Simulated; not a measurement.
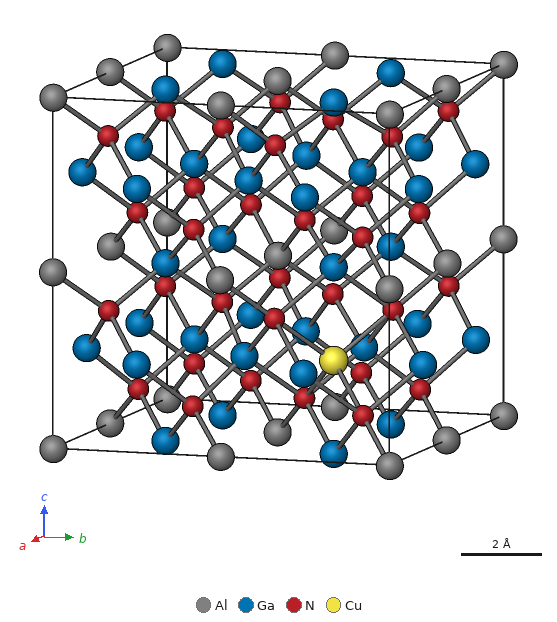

Fig. 1: The structure as given in the input (ball-and-stick view of the cell of the calculation, seen slightly off an axis). An atom can appear more than once, as a periodic image.

**Single-point calculation of Al$_{8}$Ga$_{24}$CuN$_{32}$ (part 1 of 2)**

System: Al$_{8}$Ga$_{24}$CuN$_{32}$ (defect cell, 65 atoms in the cell).
Method: DFT PBE, scalar-relativistic, plane waves, PAW, spin-polarised.

The structure derives from a Materials Project entry.

**The program's output**
```
Warning: checkpoint.read: spin seed differs: saved 21156a9985a6…, current c398c5e45ed8…; the loaded state replaces the seed-built initial guess (but the starting_ns of a DFT+U solve that opens without the state's occupation matrices), so the run may converge into the producing seed's basin, or, where the symmetry group that follows from this deck's starting moments and starting_ns does not hold the saved magnetisation, lose that magnetisation at its first build. Where atoms have moved since the state was saved, this difference can also decide whether moments are moved with them. A self-consistent run of this deck without the state starts from its starting moments and, under a DFT+U term, its starting_ns
scf.n_extra_bands = 23 over 258 filled bands (N_el = 515.0): the run solves 281 bands
Engine: dft, x86_64-unknown-linux-gnu
Pseudopotentials: kind: paw
Pseudopotential: Al, paw, valence charge 3, recommended cutoff 420 eV (normal), Al.paw
Pseudopotential: Ga, paw, valence charge 13, recommended cutoff 420 eV (normal), Ga.paw
Pseudopotential: N, paw, valence charge 5, recommended cutoff 420 eV (normal), N.paw
Pseudopotential: Cu, paw, valence charge 19, recommended cutoff 420 eV (normal), Cu.paw
Functional definition: PBE
  parameter kappa = 0.804
  parameter beta = 0.06672455060314922
  exchange = pbe_x(kappa = kappa, mu = beta*pi^2/3)
  correlation = pbe_c(beta = beta)
Crystal: 65 atoms, lattice volume = 715.326 Å³
Basis set: ecut = 420 eV, 13949 PW (Γ), exchange–correlation on 120×120×120 points (8 copies of the dense FFT grid, shifted against one another)
Bands: 281, of which v1, the nominal top of the filled ones, is band 258 counted from 1 (257 counted from 0)
Symmetry: 1 space group operations
Space group: P1 (ITA 1), of the structure as read, at distance tolerance 8.9e-5 Å
k-points: 8
Non-local potential: Al, projectors of the file, l = 0: 2, l = 1: 2, l = 2: 1
Non-local potential: Ga, projectors of the file, l = 0: 2, l = 1: 2, l = 2: 3, l = 3: 1
Non-local potential: N, projectors of the file, l = 0: 2, l = 1: 2, l = 2: 1
Non-local potential: Cu, projectors of the file, l = 0: 3, l = 1: 2, l = 2: 3, l = 3: 1
PAW form: soft (Blöchl's): semilocal exchange-correlation on the pseudo side does not see the compensation charge
PAW one-centre angular grid: Al, 110 points (default); XC on 64 Gauss nodes
PAW one-centre angular grid: Ga, 590 points (default); XC on 64 Gauss nodes
PAW one-centre angular grid: N, 110 points (default); XC on 64 Gauss nodes
PAW one-centre angular grid: Cu, 590 points (default); XC on 64 Gauss nodes
Initial density: read from a saved state, or passed on in memory by an earlier SCF of this step, an earlier step, the calling program or the single point that the run made first
Stability of the state it starts from, as read at its close in the collinear treatment: not read negative (Ritz values of 1 − χ₀K, real part plus size of imaginary part, from 0.26 to 0.46, by its mixing steps under no symmetry); its run was given moments
Initial wavefunctions: pseudopotential atomic-orbital guess
Functional: x = pbe(κ = 0.804, μ = 0.2195149727645171), c = pbe(β = 0.06672455060314922)
iter 1 solved again at ethr=7.38e-8 eV; its pass at ethr=3.10e-3 eV (dr2=3.80e-4 eV) is discarded
SCF iter   1: F=—  HF=-114042.485158 eV  |F-HF|=—  |Δ(HF+E_count)|=         —  Δρ=8.91e-7 (↑8.52e-7 ↓8.91e-7)  dr2=1.38e-8  dr2_m=3.30e-10  M=0.001 μB ∫|m|=0.001 μB  β_m=0.30  ethr=7.38e-8  ⟨swp⟩=3.0  Hψ=31220  notcnv=0
eigensolver tolerance schedule: the retry pair's looser diagonalisation over-reported the residual by 27632.66 of it (diagonalisation noise at 1.92 of the residual, at the tolerance the schedule requests for it); recorded, not acted on — ethr = c·dr2/N_el stays at c = 1.0e-1
preconditioner: auto → Kerker (q_TF=auto, 2.583 Å⁻¹)  [metal: Δε(μ)=0.002 eV  Ē_g=14.276 eV  σ=0.050 eV  W_gap=0.02  n_scr=202 (ndim 8)  ℏωp=31.3 eV  f_vac=0.000  D(μ)=16.91/eV (n_scr^D=92)]
spin=Collinear: Kerker preconditioning applied to the charge; magnetization (m = ρ↑ − ρ↓) channel mixes plain (no charge-response kernel on spin).
SCF iter   2: F=—  HF=-114042.484892 eV  |F-HF|=—  |Δ(HF+E_count)|=   2.66e-4  Δρ=3.17e-7 (↑3.17e-7 ↓2.93e-7)  dr2=1.37e-9  dr2_m=2.88e-10  M=0.001 μB ∫|m|=0.001 μB  β_m=0.31  ethr=2.67e-12  ⟨swp⟩=7.2  Hψ=19206  notcnv=0
SCF iter   3: F=-114042.484892 eV  HF=-114042.484892 eV  |F-HF|=7.42e-10  |Δ(HF+E_count)|=  3.20e-10  Δρ=2.46e-7 (↑2.20e-7 ↓2.46e-7)  dr2=5.27e-10  dr2_m=2.53e-10  M=0.001 μB ∫|m|=0.001 μB  ethr=1.00e-12  ⟨swp⟩=1.0  Hψ=13163  notcnv=0
SCF 1 converged in 3 iterations: F = -114042.484892 eV  dr2 = 5.27e-10
  greatest PAW one-centre occupation: 1.000 electrons in one spin orbital (limit 2), on the Cu atom at site 64 (counted from 0), in its partial waves of l = 0
NSCF: frozen V_eff on 8 k-points
SCF converged after 3 iterations
Magnetization: 0.0005 μB (257.5003 up, 257.4997 down)
Absolute magnetization: 0.0006 μB (∫|ρ↑−ρ↓|, with the PAW one-centre terms)
Spin contamination: 0.0000 ħ² per cell (⟨S²⟩ above its minimum at these occupations)
Per-site moments (μB) at R_I (Å): [(1.2013961129190686e-6, 0.7696702299642126), (9.68990733068194e-7, 0.7779091535561753), (9.683840511793204e-7, 0.7778633796018011), (1.203710672769773e-6, 0.7696420093096019), (9.680481345746212e-7, 0.777900680738995), (1.2018930105976414e-6, 0.7696671924068499), (1.2017149588147266e-6, 0.7697151093262959), (9.68681613996361e-7, 0.7778919591447887), (1.174271590209521e-6, 0.802557527332161), (1.1757845548579132e-6, 0.8025436935443883), (1.3328448265484612e-6, 0.8000023187159976), (1.3338448156222775e-6, 0.8000354876306297), (1.33347166290158e-6, 0.799999533681935), (1.3347011425819837e-6, 0.8000303252677098), (1.995210071570859e-6, 0.7889081973007604), (2.0021419423553178e-6, 0.7889711524467018), (1.3330686624656187e-6, 0.7999868081707827), (1.1743518962442059e-6, 0.8025565387933711), (1.3338934676761768e-6, 0.8000431824770522), (1.175425999348987e-6, 0.8025678410093723), (1.9972895486295044e-6, 0.7889305871079615), (1.3333718340277447e-6, 0.7999866709903158), (2.002488141709206e-6, 0.7889454931099645), (1.3337196194716313e-6, 0.8000427931823622), (1.3344873685043268e-6, 0.8000674182653325), (1.1757081819152686e-6, 0.8025651155407196), (2.0011015389321475e-6, 0.788969818348172), (1.3334219626914286e-6, 0.8000250579572574), (1.3335088251719421e-6, 0.7999866853419708), (1.1747700142342203e-6, 0.8025516563005463), (1.996099377669342e-6, 0.7889411505234236), (1.3331130142097467e-6, 0.8000142841458124), (1.6757347036138474e-6, 0.777453644345721), (1.412911717606572e-6, 0.7778919591447887), (1.861995062961459e-6, 0.77966386346774), (1.675069139394907e-6, 0.7775057544478452), (1.8690410659360443e-6, 0.7797099727321629), (1.6780676398443348e-6, 0.7774639455674538), (7.033801887126279e-6, 0.7696702299642126), (1.8673873803191386e-6, 0.7796787353339012), (1.6878966725653887e-6, 0.7774794166893372), (1.4212168523286045e-6, 0.777900680738995), (1.870764386656669e-6, 0.7797196174772472), (1.6873395336604331e-6, 0.777475789710733), (1.8720261624471346e-6, 0.7796359168499027), (1.6879254690265256e-6, 0.7774295264188079), (7.0763187794636675e-6, 0.7696420093096019), (1.8702008706649745e-6, 0.7796680917893309), (1.6747541857976426e-6, 0.777471516322069), (1.4103560773993465e-6, 0.7778633796018011), (1.8625487218330922e-6, 0.7797241289637756), (1.6724054123447888e-6, 0.7775292533147989), (1.86537544703377e-6, 0.779636993705154), (1.6717925018283807e-6, 0.7774626892968199), (7.037338407616951e-6, 0.7696671924068499), (1.8564139907181824e-6, 0.7797022167967048), (1.6749076116225777e-6, 0.7774828168572446), (1.4120479503217076e-6, 0.7779091535561753), (1.8631845737004313e-6, 0.7797362572268846), (1.6767469253207939e-6, 0.7775222646881874), (1.8617987696791699e-6, 0.7796732000004263), (1.6741364167185414e-6, 0.77750589434479), (7.03901925469136e-6, 0.7697151093262959), (1.8663953167742455e-6, 0.7797590465043723), (5.9715551823562705e-6, 0.8421293278466365)]
Free energy (F): -114042.484892 eV
Harris-Foulkes:  -114042.484892 eV  (|F-HF|=7.42e-10)
Internal energy: -114042.463754 eV  (E = F + TS)
E sigma→0 (E₀):  -114042.474323 eV
Entropy (-TS):   -0.021138 eV (-0.325 meV/atom)
Fermi energy:    12.777013 eV
--- Per-component energies (eV) ---
  E_band       = -440.245725
  E_kinetic    = 7524.320282
  E_local      = -58577.327365  (includes V_loc(G=0)·N_el)
  E_nonlocal   = 12229.396605
  E_hartree    = 26864.727498
  E_xc         = -4002.782250
  E_vxc        = -4208.544521  (∫ρ·V_xc dr)
  E_paw        = -57314.365208  (= ΣΔE_a)
  E_vpaw       = -11137.546047  (= ΣTr[D̂ρ^β])
  E_aug_tail   = 0.001618  (compensation charges beyond the density's cutoff)
  E_ewald      = -40766.434934
  E_smearing   = -0.021138  (= −TS)
  E_closure    = -0.000000  (closes the sum)
  Σ components = -114042.484892   (vs F -114042.484892, Δ=0.00e0)
--- Forces (eV/Å), atoms counted from 1 ---
  atom   1  Al     0.00329487    -0.00218584    -0.00086138
  atom   2  Al     0.00774055     0.00314880     0.00584012
  atom   3  Al     0.00567335    -0.00470301    -0.00233677
  atom   4  Al     0.00212107     0.00069991     0.00129279
  atom   5  Al    -0.00428716     0.00472122    -0.00623959
  atom   6  Al     0.00056869     0.00018041     0.00084049
  atom   7  Al     0.00174276     0.00166450     0.00127161
  atom   8  Al    -0.00519290    -0.00163282     0.00656443
  atom   9  Ga    -0.00053409     0.00058984    -0.00268604
  atom  10  Ga    -0.00139590     0.00132526    -0.00060403
  atom  11  Ga    -0.00066833     0.00151114    -0.00182189
  atom  12  Ga     0.00022786     0.00004802     0.00222445
  atom  13  Ga    -0.00260330     0.00163452    -0.00351205
  atom  14  Ga    -0.00268646     0.00022220     0.00139144
  atom  15  Ga    -0.00092889     0.00096589    -0.00071983
  atom  16  Ga    -0.00166652     0.00093330     0.00357099
  atom  17  Ga    -0.00180543     0.00020542    -0.00054214
  atom  18  Ga    -0.00005735     0.00006897     0.00148892
  atom  19  Ga    -0.00041133    -0.00254872    -0.00140500
  atom  20  Ga    -0.00051537    -0.00017472    -0.00040414
  atom  21  Ga    -0.00338493     0.00162708     0.00071840
  atom  22  Ga    -0.00166516    -0.00023496     0.00045608
  atom  23  Ga    -0.00321054    -0.00170497    -0.00253347
  atom  24  Ga    -0.00009672    -0.00342043     0.00045117
  atom  25  Ga     0.00499960     0.00136371    -0.00016902
  atom  26  Ga     0.00140763     0.00149030     0.00068931
  atom  27  Ga     0.00440202     0.00212537    -0.00272284
  atom  28  Ga     0.00211527     0.00102083     0.00023682
  atom  29  Ga    -0.00046282     0.00087275    -0.00011786
  atom  30  Ga    -0.00133237    -0.00045050     0.00162652
  atom  31  Ga    -0.00075782    -0.00112805    -0.00073308
  atom  32  Ga    -0.00282439     0.00130221    -0.00096913
  atom  33  N      0.00083380     0.00017107     0.00052265
  atom  34  N      0.00545822     0.00571695    -0.00543288
  atom  35  N      0.00228841    -0.00242114     0.00233529
  atom  36  N      0.00133708     0.00164692    -0.00175538
  atom  37  N     -0.00241253     0.00283927     0.00300221
  atom  38  N      0.00044738    -0.00034903    -0.00152478
  atom  39  N     -0.00109233    -0.00136733     0.00245544
  atom  40  N     -0.00325654    -0.00302046    -0.00381629
  atom  41  N     -0.00001926    -0.00096496     0.00199888
  atom  42  N      0.00595754    -0.00607451     0.00563095
  atom  43  N      0.00341489     0.00180531    -0.00074803
  atom  44  N      0.00163413    -0.00165849     0.00090342
  atom  45  N     -0.00209500    -0.00275835    -0.00257017
  atom  46  N      0.00105547     0.00021355     0.00003468
  atom  47  N     -0.00318265     0.00163012    -0.00073621
  atom  48  N     -0.00158006     0.00138544     0.00312323
  atom  49  N     -0.00149980    -0.00160596     0.00004384
  atom  50  N     -0.00497819     0.00439558     0.00384853
  atom  51  N     -0.00355326    -0.00316133    -0.00207177
  atom  52  N     -0.00096334     0.00043012     0.00106446
  atom  53  N      0.00438727     0.00224219    -0.00359753
  atom  54  N      0.00122909    -0.00011111     0.00005540
  atom  55  N      0.00398138    -0.00271053    -0.00251396
  atom  56  N      0.00204363    -0.00283073     0.00168685
  atom  57  N     -0.00078135    -0.00004108    -0.00006316
  atom  58  N     -0.00558596    -0.00478322    -0.00596927
  atom  59  N     -0.00391813     0.00194780     0.00263277
  atom  60  N     -0.00128592    -0.00259358    -0.00135754
  atom  61  N      0.00335257    -0.00156928     0.00314834
  atom  62  N     -0.00121972    -0.00015776    -0.00051711
  atom  63  N      0.00333955     0.00188271     0.00582515
  atom  64  N      0.00202240     0.00238933    -0.00428253
  atom  65  Cu    -0.00316456    -0.00005512    -0.00164069
  max |Σ_I F_I| component: 8.49e-8 eV/Å
--- Band table (eV; the first three rows and the last of 16) ---
  k-point 0 ↑: bands = ["-102.1598", "-59.5785", "-59.5783", "-59.5782", "-6.4299", "-5.7147", "-5.7147", "-5.7146", "-5.6197", "-5.6195", ... 71 levels left out ..., "-3.7367", "-3.7352", "-3.7351", "-3.7318", "-3.7318", "-3.7318", "-3.7082", "-3.7082", "-3.7022", "-3.7022", "-3.7020", "-3.6973", "-3.6973", "-3.6972", "-3.6650", "-3.6650", "-3.6649", "-3.6481", "-3.6480", "-3.6476", "-3.6263", "-3.6263", "-3.6242", "-3.6242", "-3.6242", "-3.6202", "-3.6202", "-3.6201", "-3.6066",
      "-3.6066", "-3.6064", "-3.5922", "-3.5781", "-3.5696", "-3.5695", "-3.5663", "-3.5662", "-3.5661", "-3.5592", "-3.5328", "-3.5327", "-3.5296", "-3.5295", "-3.5294", "-3.4887", "-3.4868", "-3.4866", "-3.4866", "-3.4793", "-3.4793", "-3.0328", "-2.9862", "-2.9859", "-2.9857", "-2.9121", "-2.9120", "-2.8733", "-2.8732", "-2.8732", "-2.7145", "-2.7144", "-2.7142", "-2.5708", "-2.5706", "-2.5705", "-2.2516", "-2.2203", "-2.2201", "-2.2200",
      "-1.9595", "-1.9595", "-1.9594", "-1.9493", "-1.9492", "-1.9492", "2.4096", "2.4100", "2.4106", "2.8271", "3.1709", "3.1710", "3.7353", "3.7356", "3.7358", "3.8883", "3.9415", "3.9418", "3.9420", "4.0007", "4.0010", "4.0012", "4.1010", "4.1366", "4.1367", "4.1608", "4.1608", "4.1609", "4.6470", "4.6472", "4.6474", "5.3283", "5.5339", "5.5340", "5.5482", "5.5482", "5.5483", "5.6680", "5.6688", "5.6693",
      "5.6737", "5.6737", "5.8715", "5.8716", "5.8717", "5.8856", "5.8857", "5.8858", "5.9461", "6.1120", "6.1121", "6.1358", "6.2711", "6.2713", "6.2717", "6.2838", "6.2839", "6.2841", "6.3282", "6.3283", "6.3284", "6.7532", "6.7535", "6.7536", "6.8744", "6.8746", "6.8748", "7.2300", "7.2302", "7.2304", "7.6037", "7.6039", "7.8077", "7.8080", "7.8082", "7.8716", "7.8717", "7.8718", "8.0848", "8.0850",
      "8.0853", "8.1703", "8.1704", "8.1706", "8.3154", "8.3156", "8.3157", "8.3364", "8.3364", "8.3366", "8.3737", "8.3738", "8.3739", "8.6398", "8.6400", "8.6402", "8.6404", "8.6407", "8.6989", "8.9534", "8.9536", "8.9536", "9.1812", "9.1813", "9.4426", "9.4426", "9.4430", "11.5150", "12.7747", "12.7753", "12.7763", "13.8639", "14.0391", "14.0394", "14.0396", "14.2839", "14.2841", "14.2842", "14.3131", "14.3131",
      "15.1049", "15.4502", "15.4506", "15.4508", "15.4926", "15.4928", "15.4929", "15.6803", "15.6805", "15.7960", "15.9298"]
```

The run behind this (65 atoms in its input, 3 SCF iterations) took 2.5 min on 8 threads of Intel Xeon 6975P-C (Granite Rapids), with a peak memory of 10 GiB. The command was `dft run input.yaml --threads 8 --pin off --max-ram 16384MiB --backend cpu --events-out ev --progress --plain --runs-dir out`. The host was shared with other jobs. The program was a development build.
